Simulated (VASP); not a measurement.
# WSe2: cell size against the level of theory, part 4 of 4

How close do the usual functionals, with and without dispersion, come to the cell of WSe2? The start is a cell from a database of measured crystal structures.

VASP 6.6.1, plane waves and PAW; the level of theory is named at each step.

Still holding for the runs below: This run has no spin polarisation, although W can carry a moment.

So far. Step 7 (Relaxation with r2SCAN + rVV10): It ends at 20.67 Å³/atom, +2.0 % from the start, with 0.01 GPa left. The conventional cell has a = 3.298 and c = 13.164 Å. Against plain r2SCAN, the dispersion term moves a by -0.4 % and c by -4.1 %. Step 8 (Relaxation with optB86b-vdW): It ends at 20.60 Å³/atom, +1.6 % from the start, with 0.04 GPa left. The conventional cell has a = 3.298 and c = 13.119 Å.

The database entry behind the starting cell differs from later determinations by our own check (a about 0.2 % long), so it need not match the best structure at ambient conditions.

## Step 9: Relaxation with rev-vdW-DF2

This step: rev-vdW-DF2; plane waves and PAW (W, Se) (VASP 6.6.1).

rev-vdW-DF2 revises the exchange of vdW-DF2 for solids.

The input, INCAR:

```
SYSTEM = WSe2
PREC = Accurate
ENCUT = 520
EDIFF = 1E-06
NELM = 100
ISMEAR = -1
SIGMA = 0.05
LREAL = .FALSE.
ALGO = Normal
GGA = MK
AGGAC = 0
LUSE_VDW = .TRUE.
PARAM1 = 0.1234
PARAM2 = 0.711357
ZAB_VDW = -1.8867
LASPH = .TRUE.
NBANDS = 24
LORBIT = 11
LWAVE = .FALSE.
LCHARG = .FALSE.
KPAR = 4
IBRION = 2
NSW = 60
ISIF = 3
EDIFFG = -0.01
```

The input, POSCAR:

```
WSe2
1.0
    3.2900000000      0.0000000000      0.0000000000
   -1.6450000000      2.8492235785      0.0000000000
    0.0000000000      0.0000000000     12.9700000000
W Se
2 4
Direct
    0.3333333333      0.6666666667      0.2500000000
    0.6666666667      0.3333333333      0.7500000000
    0.3333333333      0.6666666667      0.6210000000
    0.6666666667      0.3333333333      0.1210000000
    0.3333333333      0.6666666667      0.8790000000
    0.6666666667      0.3333333333      0.3790000000
```

The input, KPOINTS:

```
Automatic mesh
0
Gamma
8 8 2
0 0 0
```

The projector-augmented-wave data sets are W and Se (PBE family, release 64).

The run is started by

```console
mpirun -np 4 vasp_std
```

The log of the run:

```text
[... set-up lines as in an earlier step ...]
 entering main loop
       N       E                     dE             d eps       ncg     rms          rms(c)
DAV:   1     0.200718825060E+03    0.20072E+03   -0.15642E+04   960   0.131E+03
DAV:   2    -0.202179136159E+02   -0.22094E+03   -0.21251E+03  1320   0.267E+02
DAV:   3    -0.357384673073E+02   -0.15521E+02   -0.15396E+02  1272   0.701E+01
DAV:   4    -0.360601691011E+02   -0.32170E+00   -0.32061E+00  1344   0.105E+01
[...]
DAV:  12    -0.340434597073E+02    0.55875E-05   -0.27083E-04  1360   0.884E-02    0.365E-02
DAV:  13    -0.340434611413E+02   -0.14340E-05   -0.13956E-05  1248   0.218E-02    0.121E-02
DAV:  14    -0.340434607306E+02    0.41069E-06   -0.10114E-06   832   0.625E-03
   1 F= -.34043461E+02 E0= -.34043460E+02  d E =-.340435E+02
[... from here on, the cycles between the ionic steps are left out ...]
   2 F= -.34003286E+02 E0= -.34003286E+02  d E =0.401743E-01
   3 F= -.34053701E+02 E0= -.34053701E+02  d E =-.102406E-01
   4 F= -.34053702E+02 E0= -.34053701E+02  d E =-.102415E-01
   5 F= -.34053782E+02 E0= -.34053781E+02  d E =-.798820E-04
   6 F= -.34053819E+02 E0= -.34053818E+02  d E =-.117038E-03
   7 F= -.34053876E+02 E0= -.34053875E+02  d E =-.562534E-04
   8 F= -.34053950E+02 E0= -.34053950E+02  d E =-.131200E-03
   9 F= -.34053996E+02 E0= -.34053995E+02  d E =-.454897E-04
  10 F= -.34054030E+02 E0= -.34054030E+02  d E =-.800295E-04
[...]
reached required accuracy - stopping structural energy minimisation
```

It took 8.6 min on 4 MPI ranks of Intel Xeon 6975P-C (Granite Rapids), shared host; peak memory 2.1 GiB.

Parts of OUTCAR (step 9):

```text
  Total        0.0331176      0.0331176      0.0489291      0.0000000      0.0000000      0.0000000
  in kB        0.4305203      0.4305203      0.6360660      0.0000000      0.0000000      0.0000000
  external PRESSURE =       0.4990355 kB  Pullay stress =       0.0000000 kB

 POSITION                                       TOTAL-FORCE (eV/Angst)
 -----------------------------------------------------------------------------------
     -0.00000      1.90419      3.27073        -0.000000     -0.000000      0.000000
      1.64908      0.95209      9.81219        -0.000000      0.000000      0.000000
     -0.00000      1.90419      8.12653         0.000000      0.000000     -0.001537
      1.64908      0.95209      1.58507         0.000000     -0.000000     -0.001537
     -0.00000      1.90419     11.49784        -0.000000      0.000000      0.001537
      1.64908      0.95209      4.95639         0.000000     -0.000000      0.001537
 -----------------------------------------------------------------------------------
    total drift:                               -0.000000      0.000000     -0.000000

  FREE ENERGIE OF THE ION-ELECTRON SYSTEM (eV)
  ---------------------------------------------------
  free  energy   TOTEN  =       -34.0540304999 eV

  energy  without entropy=      -34.0540290607  energy(sigma->0) =      -34.05402978

[... 2 parts as in an earlier step ...]

[... 2 further parts left out ...]
[key lines of the parts left out:]
E-fermi :   5.4936
```

It ends at 20.54 Å³/atom, +1.4 % from the start, with 0.05 GPa left. The conventional cell has a = 3.298 and c = 13.083 Å.

## Step 10: The cells as a table

This step: relaxed cells at several levels; plane waves and PAW (VASP 6.6.1).

Derived from the runs above.

Lengths are those of the conventional cell; cost is the wall time of each run, as given at its step, times its ranks, without the set-up around it. Results by level, by row:

```csv
level,volume (Å³/atom),change from the start (%),a (Å),c (Å),cost (core minutes)
LDA,19.62,-3.2,3.255,12.83,3.67
PBEsol,20.4,0.7,3.269,13.22,3.33
PBE,23.32,15.1,3.317,14.68,10.9
r2SCAN,21.7,7.1,3.31,13.72,13.6
PBE + D3(BJ),19.78,-2.4,3.275,12.78,3.13
r2SCAN + rVV10,20.67,2,3.298,13.16,35.5
optB86b-vdW,20.6,1.6,3.298,13.12,37.3
rev-vdW-DF2,20.54,1.4,3.298,13.08,34.4
```

## Step 11: Results

```
volume, LDA            : 19.62 Å³/atom
volume, PBEsol         : 20.40 Å³/atom
volume, PBE            : 23.32 Å³/atom
volume, r2SCAN         : 21.70 Å³/atom
volume, PBE + D3(BJ)   : 19.78 Å³/atom
volume, r2SCAN + rVV10 : 20.67 Å³/atom
volume, optB86b-vdW    : 20.60 Å³/atom
volume, rev-vdW-DF2    : 20.54 Å³/atom
```

In words: For WSe2 the levels give volumes between 19.62 Å³/atom (LDA) and 23.32 Å³/atom (PBE), a spread of 18.8 %, while the cost of the finished runs spans a factor of 12. Only c has a measured value here, so the levels are not ranked on the whole cell. The costs hold the number of ionic steps as well as the price of the functional. The closing table has room for seven levels; optB86b-vdW stands in the table of levels alone. Adding D3(BJ) to PBE changes the volume by -15.2 % (a by -1.3 % and c by -12.9 %). Adding rVV10 to r2SCAN changes the volume by -4.8 % (a by -0.4 % and c by -4.1 %). The bonds form layers, and the correction acts mostly on one axis: the spacing that dispersion holds. Within 0.02 Å all end in space group P6_3/mmc; the runs can't lower the symmetry of the start. Magnetism was not tested. Spin-orbit coupling is left out. Each is a single relaxation on the plane waves of the start cell, so larger changes of volume carry a basis-set error that was not tested here.

Comparison with the measured values:

| quantity | measured | LDA | PBEsol | PBE | r2SCAN | PBE + D3(BJ) | r2SCAN + rVV10 | rev-vdW-DF2 |
| --- | --- | --- | --- | --- | --- | --- | --- | --- |
| lattice constant c (Å) | 12.96 | 12.829 (-1.0 %) | 13.220 (+2.0 %) | 14.680 (+13.3 %) | 13.721 (+5.9 %) | 12.782 (-1.4 %) | 13.164 (+1.6 %) | 13.083 (+0.9 %) |

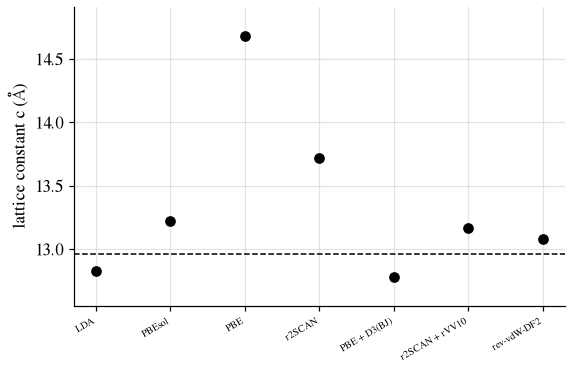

The lattice constant c by level; the dashed line is the measured value.

Measured values from pmc:4877596 (2016).

**Verdict.** For the lattice constant c, of the levels listed nearest comes rev-vdW-DF2 (+0.9 %, fair agreement) and farthest PBE (+13.3 %, a clear miss). The grades are ours: good and fair within 0.8 and 2 % for the lattice constant c. Zero-point motion and thermal expansion are not in the computed lattice constants.

[Lines on the potential files, build, host, timing and source positions are cut from VASP's logs without a mark.]

[Logs are printed without paths, hosts, clocks, repeated set-up lines and the standing remarks that a program may print on its own settings, such as how far it seeks lower states.]

[Hosts, paths, dates, database ids (printed as entryN), source tags and the programs' standing remarks are cut or masked in the printed files.]

[A measured line is paired with the nearest computed mode of its activity, which favours agreement.]

[In band tables of VASP the shares of atoms and orbitals are scaled to a sum of 1 inside the atoms' spheres.]
